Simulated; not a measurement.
**Single-point calculation, with input and output: C₉H₂₁Ga (charge +1)**

The run: single-point calculation of C₉H₂₁Ga (Ga(nPr)3), charge +1, multiplicity 2. Method and program: UHF/def2-TZVP.

The geometry comes from this level: r2SCAN-D4/def2-SVP.

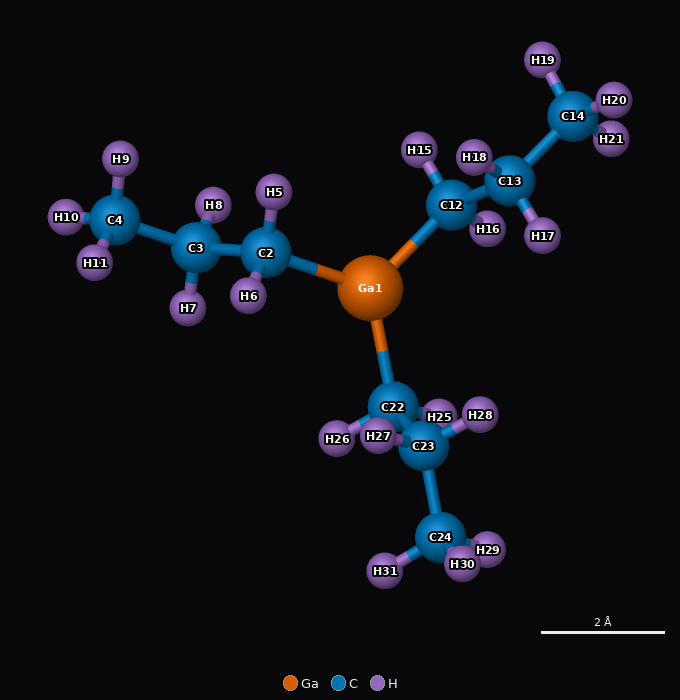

The structure (ball-and-stick view, seen on its broad side; atoms are numbered from 1 in the order of the input). Sticks mark near contacts. Bond lengths as drawn: C–C 1.53 to 1.54 Å, C–Ga 1.98 to 1.99 Å and C–H 1.10 to 1.11 Å.

**Input file**
```yaml
crystal:
  periodic: [false, false, false]
  atoms:
    - {symbol: Ga, position_ang: [-0.069769, 0.055602, 0.349106]}
    - {symbol: C, position_ang: [1.914850, 0.043282, 0.288640]}
    - {symbol: C, position_ang: [2.518309, -0.080199, 1.697175]}
    - {symbol: C, position_ang: [4.046512, -0.088500, 1.700783]}
    - {symbol: H, position_ang: [2.285711, 0.968419, -0.190413]}
    - {symbol: H, position_ang: [2.269852, -0.798475, -0.335142]}
    - {symbol: H, position_ang: [2.153014, -1.004038, 2.185589]}
    - {symbol: H, position_ang: [2.163871, 0.751486, 2.336387]}
    - {symbol: H, position_ang: [4.446080, 0.839246, 1.257993]}
    - {symbol: H, position_ang: [4.454529, -0.177976, 2.721304]}
    - {symbol: H, position_ang: [4.436780, -0.931487, 1.106192]}
    - {symbol: C, position_ang: [-1.047368, 1.782730, 0.351672]}
    - {symbol: C, position_ang: [-1.306782, 2.297403, -1.073722]}
    - {symbol: C, position_ang: [-2.048169, 3.633257, -1.109945]}
    - {symbol: H, position_ang: [-0.463826, 2.538481, 0.910237]}
    - {symbol: H, position_ang: [-2.010598, 1.672166, 0.882998]}
    - {symbol: H, position_ang: [-1.889178, 1.550040, -1.646328]}
    - {symbol: H, position_ang: [-0.348650, 2.404487, -1.617831]}
    - {symbol: H, position_ang: [-1.475087, 4.414478, -0.583005]}
    - {symbol: H, position_ang: [-2.222262, 3.980631, -2.141977]}
    - {symbol: H, position_ang: [-3.028578, 3.551762, -0.611439]}
    - {symbol: C, position_ang: [-1.053035, -1.668827, 0.347162]}
    - {symbol: C, position_ang: [-1.156763, -2.283070, -1.058140]}
    - {symbol: C, position_ang: [-1.892609, -3.622264, -1.081112]}
    - {symbol: H, position_ang: [-2.066782, -1.528420, 0.765021]}
    - {symbol: H, position_ang: [-0.535077, -2.382470, 1.015992]}
    - {symbol: H, position_ang: [-0.145239, -2.421096, -1.485728]}
    - {symbol: H, position_ang: [-1.672215, -1.581198, -1.741705]}
    - {symbol: H, position_ang: [-2.920576, -3.512333, -0.696915]}
    - {symbol: H, position_ang: [-1.956272, -4.040732, -2.099397]}
    - {symbol: H, position_ang: [-1.380673, -4.362405, -0.443452]}
basis:
  gaussian: {orbitals: def2-TZVP, initial_orbitals: start.molden}
total_charge: 1
magnetization: {spin_polarized: true, initial_magnetization: 1}
hamiltonian: {xc: hf}
scf: {omitted_lower_state_checks: [starts]}
output: {orbitals: {seedname: orbitals}}
```

Hardware: 4 threads of Arm Neoverse V2, 23 GiB of memory available, shared host.

Launched with:
```bash
dft run in.yaml --threads 4 --pin off --events-out ev --progress --plain --max-ram 6963MiB
```

**What the program printed**
```
Functional definition: HF
  name "HF"
  cite "Fock, Z. Phys. 61, 126 (1930) doi:10.1007/BF01340294"
  parent pbe
  exchange = exact_x
  correlation = 0
these checks for a lower state are left out or cut short: starts
3503 factors; their error is unknown
the host lacks memory for fits, so the integrals are decomposed
3145 factors; integrals over basis functions are off by at most 1.1e-3 eV
mean field evaluation 1: about -61934.1987 eV, gradient 2.7e1 eV
mean field evaluation 2: about -61935.9757 eV, gradient 1.8e0 eV
mean field evaluation 4: about -61936.0687 eV, gradient 4.2e-1 eV
mean field evaluation 8: about -61936.0654 eV, gradient 3.6e-3 eV
mean field -61936.06539362 eV, -2276.1084214424 hartree, gradient 6.4e-6 eV, S^2 0.773403; 0 other end points of the search recorded, 0 dependent functions left out
reference -61936.06539362 eV, -2276.1084214424 hartree; 53, 52 occupied and 400, 401 virtual orbitals, 3145 factors
Total energy: -61936.06539362 eV, -2276.1084214424 hartree
Checks for a lower state left out: starts
```

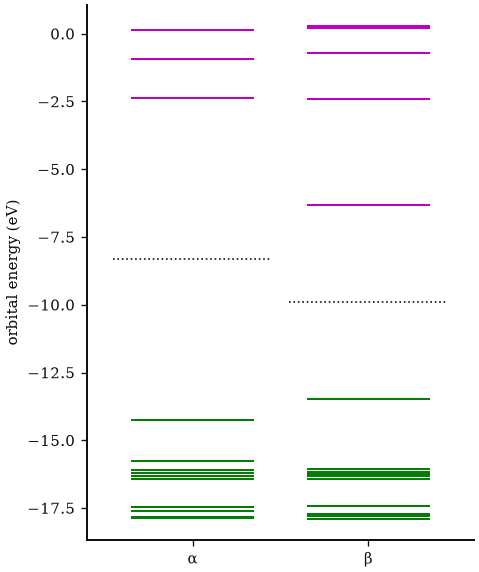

Orbital energies near the frontier for α and β spins; the dotted line parts filled from empty levels, and levels within 0.02 eV of each other stand side by side. α: highest filled −14.27 eV, lowest empty −2.37 eV, 11.90 eV apart; β: highest filled −13.47 eV, lowest empty −6.32 eV, 7.15 eV apart.

**Results in brief**

| quantity | value |
| --- | --- |
| outcome | converged |
| total energy | −61936.0654 eV |
| ⟨S²⟩ | 0.773 |
| SCF solution under orbital rotations | stable |
| HOMO (either spin) | −13.47 eV |
| LUMO (either spin) | −6.32 eV |
| wall time | 45 s (CPU time 2.9 min) |
| peak memory | 2.9 GiB |
